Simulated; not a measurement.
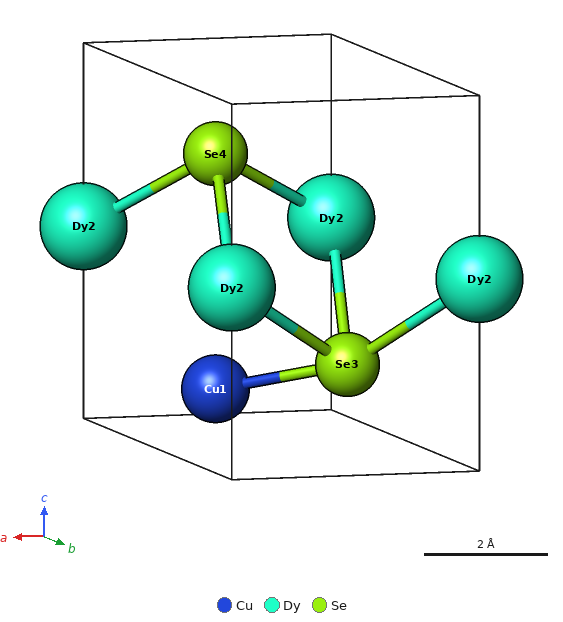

Fig. 1: The structure as given in the input (ball-and-stick view of the cell of the calculation, seen at an oblique angle; atoms are numbered from 1 in the order of the input). Near neighbours in the crystal (not all of them lie inside the picture): Cu has 4 Se at 2.41 to 2.45 Å; Dy has 6 Se at 2.81 to 2.93 Å; Se has 3 Cu at 2.45 Å and 3 Dy at 2.93 Å; Se has 1 Cu at 2.41 Å and 3 Dy at 2.81 Å.

## Run report: DyCuSe$_{2}$, density-of-states calculation (part 1 of 2)

System: DyCuSe$_{2}$ (P3m1, 4 atoms in the cell).
Method: DFT LDA, scalar-relativistic, plane waves, PAW, no spin polarisation.

The structure derives from a Materials Project entry. It belongs to a series of runs on one base structure; here: no spin, no U: the state that is screened. Figures and captions count atoms from 1; the log counts them from 0 in places.

### Output
```
Dy: projections on atomic orbitals take those of the free atom [Kr 4d10] 4f10 5s2 5p6 5d0 6s2, of charge +0.00 (hamiltonian.pseudopotentials.projection_atoms); the dataset's partial waves leave at most 3.1e-4 of an orbital's norm unspanned inside its sphere
scf.n_extra_bands = 26 over 36 filled bands (N_el = 71.0): the run solves 62 bands
Engine: dft, aarch64-unknown-linux-gnu
Pseudopotentials: kind: paw
Pseudopotential: Cu, paw, valence charge 19, recommended cutoff 420 eV (normal), Cu.paw
Pseudopotential: Dy, paw, valence charge 20, recommended cutoff 420 eV (normal), Dy.paw
Pseudopotential: Se, paw, valence charge 16, recommended cutoff 420 eV (normal), Se.paw
Functional definition: SPW92
  exchange = slater_x
  correlation = pw_c
Crystal: 4 atoms, lattice volume = 91.852 Å³
Basis set: ecut = 420 eV, 1797 PW (Γ)
Bands: 62, of which v1, the nominal top of the filled ones, is band 36 counted from 1 (35 counted from 0)
Symmetry: 6 space group operations
Space group: P3m1 (ITA 156), of the structure as read, at distance tolerance 4.5e-5 Å
k-points: 8 of 32 (time reversal used)
Non-local potential: Cu, projectors of the file, l = 0: 3, l = 1: 2, l = 2: 3, l = 3: 1
Non-local potential: Dy, projectors of the file, l = 0: 3, l = 1: 2, l = 2: 2, l = 3: 3
Non-local potential: Se, projectors of the file, l = 0: 2, l = 1: 2, l = 2: 3, l = 3: 1
PAW form: soft (Blöchl's): semilocal exchange-correlation on the pseudo side does not see the compensation charge
PAW frozen core: Cu, regenerated for the run's functional, and the local potential with it (the file was generated under x = pbe(κ = 0.804, μ = 0.2195149727645171), c = pbe(β = 0.06672455060314922))
PAW frozen core: Dy, regenerated for the run's functional, and the local potential with it (the file was generated under x = pbe(κ = 0.804, μ = 0.2195149727645171), c = pbe(β = 0.06672455060314922))
PAW frozen core: Se, regenerated for the run's functional, and the local potential with it (the file was generated under x = pbe(κ = 0.804, μ = 0.2195149727645171), c = pbe(β = 0.06672455060314922))
PAW one-centre angular grid: Cu, 590 points (default); XC on 64 Gauss nodes
PAW one-centre angular grid: Dy, 590 points (default); XC on 64 Gauss nodes
PAW one-centre angular grid: Se, 590 points (default); XC on 64 Gauss nodes
Initial density: superposition of atomic densities (neutral atoms: chi_scale 0, normalization atom), corrected by the library's trained network
Initial wavefunctions: pseudopotential atomic-orbital guess
Functional: x = slater, c = lda
SCF iter   1: F=—  HF=-27713.686618 eV  |F-HF|=—  |Δ(HF+E_count)|=         —  Δρ=3.75e-2  dr2=1.27e0  ethr=1.77e-3  ⟨swp⟩=5.4  Hψ=2083  notcnv=0  defer=87
preconditioner: auto → LDOS  [metal: Δε(μ)=0.011 eV  Ē_g=15.486 eV  σ=0.050 eV  W_gap=0.13  n_scr=22 (ndim 8)  ℏωp=24.8 eV  f_vac=0.094  D(μ)=52.52/eV (n_scr^D=1664)  β→1.0]
SCF iter   2: F=—  HF=-27713.711913 eV  |F-HF|=—  |Δ(HF+E_count)|=   2.53e-2  Δρ=3.79e-2  dr2=3.95e-1  ethr=1.77e-3  ⟨swp⟩=2.0  Hψ=632  notcnv=0  defer=138
SCF iter   3: F=—  HF=-27713.784296 eV  |F-HF|=—  |Δ(HF+E_count)|=   7.24e-2  Δρ=7.80e-2  dr2=1.55e0  ethr=5.56e-4  ⟨swp⟩=1.8  Hψ=447  notcnv=0  defer=143  recentre
SCF iter   4: F=—  HF=-27713.660911 eV  |F-HF|=—  |Δ(HF+E_count)|=   1.23e-1  Δρ=3.15e-2  dr2=2.45e-1  ethr=5.56e-4  ⟨swp⟩=1.5  Hψ=360  notcnv=0  defer=143
SCF iter   5: F=—  HF=-27713.638221 eV  |F-HF|=—  |Δ(HF+E_count)|=   2.27e-2  Δρ=5.85e-3  dr2=2.73e-2  ethr=3.45e-4  ⟨swp⟩=1.8  Hψ=433  notcnv=0  defer=143
SCF iter   6: F=—  HF=-27713.637757 eV  |F-HF|=—  |Δ(HF+E_count)|=   4.64e-4  Δρ=4.54e-3  dr2=1.34e-2  ethr=3.84e-5  ⟨swp⟩=1.2  Hψ=402  notcnv=0  defer=143
SCF iter   7: F=—  HF=-27713.636924 eV  |F-HF|=—  |Δ(HF+E_count)|=   8.33e-4  Δρ=2.54e-3  dr2=5.42e-3  ethr=1.89e-5  ⟨swp⟩=1.5  Hψ=438  notcnv=0  defer=143
SCF iter   8: F=—  HF=-27713.636883 eV  |F-HF|=—  |Δ(HF+E_count)|=   4.07e-5  Δρ=1.90e-3  dr2=8.87e-4  ethr=7.64e-6  ⟨swp⟩=1.1  Hψ=406  notcnv=0  defer=143
SCF iter   9: F=—  HF=-27713.636695 eV  |F-HF|=—  |Δ(HF+E_count)|=   1.88e-4  Δρ=9.37e-4  dr2=7.77e-4  ethr=1.25e-6  ⟨swp⟩=1.2  Hψ=383  notcnv=0  defer=143
SCF iter  10: F=—  HF=-27713.636674 eV  |F-HF|=—  |Δ(HF+E_count)|=   2.07e-5  Δρ=4.58e-4  dr2=1.23e-4  ethr=1.09e-6  ⟨swp⟩=1.0  Hψ=352  notcnv=0  defer=143
SCF iter  11: F=—  HF=-27713.636686 eV  |F-HF|=—  |Δ(HF+E_count)|=   1.17e-5  Δρ=9.81e-4  dr2=2.54e-4  ethr=1.73e-7  ⟨swp⟩=1.1  Hψ=353  notcnv=0  defer=143  recentre
SCF iter  12: F=—  HF=-27713.636664 eV  |F-HF|=—  |Δ(HF+E_count)|=   2.16e-5  Δρ=6.80e-4  dr2=1.54e-4  ethr=1.73e-7  ⟨swp⟩=1.0  Hψ=352  notcnv=0  defer=143
SCF iter  13: F=—  HF=-27713.636666 eV  |F-HF|=—  |Δ(HF+E_count)|=   1.26e-6  Δρ=1.39e-4  dr2=1.65e-5  ethr=1.73e-7  ⟨swp⟩=1.1  Hψ=353  notcnv=0  defer=143
SCF iter  14: F=—  HF=-27713.636655 eV  |F-HF|=—  |Δ(HF+E_count)|=   1.04e-5  Δρ=8.49e-5  dr2=6.95e-6  ethr=2.33e-8  ⟨swp⟩=1.4  Hψ=355  notcnv=0  defer=143
SCF iter  15: F=—  HF=-27713.636654 eV  |F-HF|=—  |Δ(HF+E_count)|=   8.31e-7  Δρ=2.92e-5  dr2=7.11e-7  ethr=9.80e-9  ⟨swp⟩=1.4  Hψ=356  notcnv=0  defer=143
SCF iter  16: F=—  HF=-27713.636654 eV  |F-HF|=—  |Δ(HF+E_count)|=   2.79e-8  Δρ=6.36e-5  dr2=1.05e-6  ethr=1.00e-9  ⟨swp⟩=1.6  Hψ=389  notcnv=0  defer=143  recentre
SCF iter  17: F=-27713.636654 eV  HF=-27713.636654 eV  |F-HF|=4.40e-8  |Δ(HF+E_count)|=   8.30e-8  Δρ=7.28e-6  dr2=4.76e-8  ethr=1.41e-10  ⟨swp⟩=16.5  Hψ=4267  notcnv=0
SCF 1 converged in 17 iterations: F = -27713.636654 eV  dr2 = 4.76e-8
  greatest PAW one-centre occupation: 1.000 electrons in one spin orbital (limit 2), on the Cu atom at site 0 (counted from 0), in its partial waves of l = 0
```

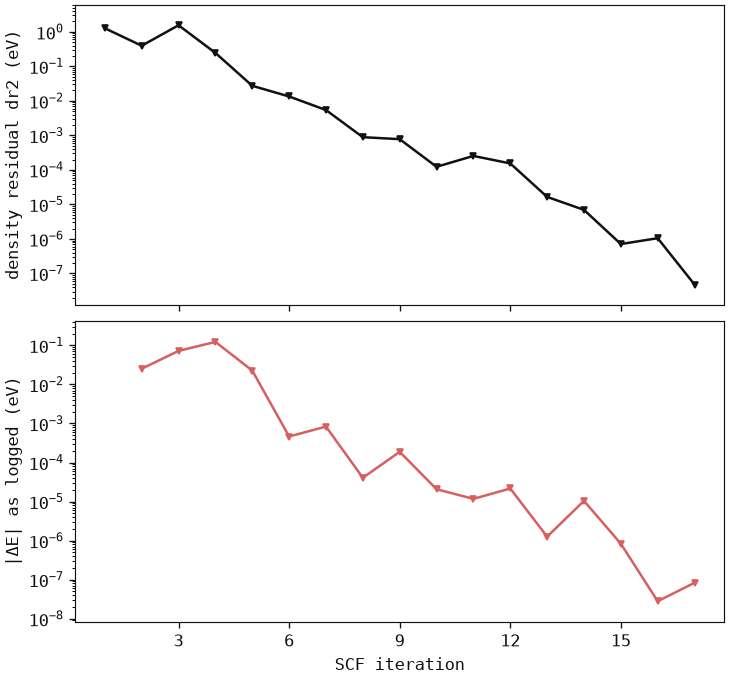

Fig. 2: Convergence of the self-consistent field: density residual dr2 and size of the energy change against the SCF iteration. The residual falls unevenly and jumps up by a factor of two or more 2 times on the way down.

```
SCF converged after 17 iterations
Free energy (F): -27713.636654 eV
Harris-Foulkes:  -27713.636654 eV  (|F-HF|=4.40e-8)
Internal energy: -27713.562102 eV  (E = F + TS)
E sigma→0 (E₀):  -27713.599378 eV
Entropy (-TS):   -0.074552 eV (-18.638 meV/atom)
Fermi energy:    9.931807 eV
--- Per-component energies (eV) ---
  E_band       = -1203.252033
  E_kinetic    = 906.023008
  E_local      = -13769.383768  (includes V_loc(G=0)·N_el)
  E_nonlocal   = 19.165409
  E_hartree    = 6274.065630
  E_xc         = -476.414463
  E_vxc        = -520.779063  (∫ρ·V_xc dr)
  E_paw        = -11955.307887  (= ΣΔE_a)
  E_vpaw       = -386.408200  (= ΣTr[D̂ρ^β])
  E_aug_tail   = -0.001004  (compensation charges beyond the density's cutoff)
  E_ewald      = -8718.167934
  E_core_change = 6.458905  (= ΣΔE_core)
  E_smearing   = -0.074552  (= −TS)
  E_closure    = -0.000000  (closes the sum)
  Σ components = -27713.636654   (vs F -27713.636654, Δ=0.00e0)
--- Forces (eV/Å), atoms counted from 1 ---
  atom   1  Cu    -0.00000000    -0.00000000    -0.08418718
  atom   2  Dy    -0.00000000     0.00000000    -0.06637319
  atom   3  Se     0.00000000     0.00000000     0.22827779
  atom   4  Se    -0.00000000    -0.00000000    -0.07796809
  max |Σ_I F_I| component: 2.51e-4 eV/Å
--- Stress (GPa, compression-positive) ---
       -5.248379       0.000000      -0.000000
        0.000000      -5.248379       0.000000
       -0.000000       0.000000      -5.618447
  P = ⅓ Tr σ = -5.3717 GPa (-53.717 kbar)
--- Band table (eV; the first three rows and the last of 8) ---
  k-point 0: bands = ["-101.3907", "-59.2255", "-59.2241", "-59.2241", "-37.9140", "-37.9140", "-37.8753", "-37.8753", "-37.8612", "-37.0136", "-37.0011", "-37.0011", "-36.9661", "-36.9661", "-34.7421", "-11.0937", "-10.9109", "-10.9109", "-3.6763", "-2.1562", "5.0532", "6.0240", "6.0240", "6.8773", "7.4121", "7.4121", "8.4129", "8.4129", "9.3257", "9.4432", "9.4432", "9.8685", "9.8850", "9.8850", "9.9281", "10.5859", "10.6002", "10.6002", "11.4116", "13.0117", "13.2342", "13.2342", "14.2202", "14.5186", "14.5186", "17.3550", "17.3550", "18.8426", "20.4285", "21.0959", "21.8225", "21.8225", "22.6550", "22.7356", "22.7356", "23.6523", "24.1182", "24.1182", "26.6370", "26.6919", "26.6919", "29.4902"]
  k-point 1: bands = ["-101.3907", "-59.2255", "-59.2241", "-59.2241", "-37.9140", "-37.9140", "-37.8753", "-37.8753", "-37.8612", "-37.0136", "-37.0011", "-37.0011", "-36.9661", "-36.9661", "-34.7421", "-11.0964", "-10.9109", "-10.9109", "-3.5149", "-2.3915", "5.7158", "6.0140", "6.0140", "6.5184", "7.4010", "7.4010", "8.6620", "8.6620", "8.7384", "9.2906", "9.2906", "9.8424", "9.8883", "9.8883", "9.9281", "9.9695", "10.2962", "10.2962", "11.8683", "13.0696", "13.0696", "14.1160", "15.4651", "15.7005", "15.7005", "16.7138", "17.1348", "17.1348", "18.6473", "20.3898", "20.3898", "20.6189", "21.6152", "21.6152", "24.6758", "26.1795", "26.5079", "26.5079", "27.6538", "27.6538", "27.9936", "28.3982"]
  k-point 2: bands = ["-101.3907", "-59.2255", "-59.2242", "-59.2241", "-37.9140", "-37.9139", "-37.8754", "-37.8753", "-37.8611", "-37.0136", "-37.0014", "-37.0011", "-36.9662", "-36.9660", "-34.7374", "-11.0600", "-11.0390", "-10.9368", "-3.3499", "-2.1396", "5.2872", "5.7849", "6.1051", "6.8035", "7.2395", "7.4001", "7.7310", "8.3909", "8.4070", "9.1155", "9.1297", "9.8605", "9.8709", "9.8879", "9.9161", "9.9207", "10.1105", "10.1357", "12.0837", "13.1981", "14.2089", "14.6178", "15.2458", "15.5991", "16.1404", "17.2270", "17.9632", "18.8350", "19.3737", "20.0805", "20.2597", "21.3319", "22.5374", "22.6914", "24.2650", "24.6884", "25.3473", "26.1618", "27.0740", "27.2473", "27.7730", "28.8092"]
```

Time and hardware: a run of the LDA single point behind this (4 atoms in its input) took 5.8 s of wall time on 4 threads of Intel Xeon Platinum 8259CL (Skylake/Cascade Lake). Command: `dft run input.yaml --threads 4 --pin off --max-ram 8192MiB --backend cpu --events-out ev --progress --plain --runs-dir out`. The host was shared with other jobs. The program was a development build.
